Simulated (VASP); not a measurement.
# Magnetic order in a calculation of Mn₃O₄

Hausmannite (Mn₃O₄) (space group I4₁/amd, No. 141). Collinear spins, PBE+U in VASP. Red arrows stand for moments up, blue ones for moments down; the arrows' direction in space is only a way to draw them. Other atoms are drawn small. Thin lines mark a cell that repeats in the calculation.

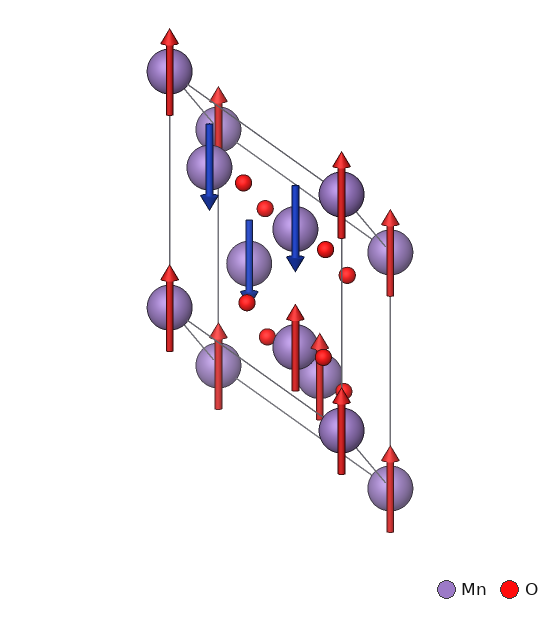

The Mn atoms carry 3.83 to 4.54 μB each, as VASP attributes them to the atoms. Counted once each, as many moments point up as down, so the order is antiferromagnetic; the picture shows some atoms more than once. Whether this order is the lowest in energy takes runs of other orders to tell.

Measured cost: 97 s on 4 MPI ranks of Intel Xeon 6975P-C (Granite Rapids), shared host (VASP, SCF, PBE+U, spin-polarised, Mn3O4, 14 atoms, k-mesh 6×6×6, cutoff 480 eV).
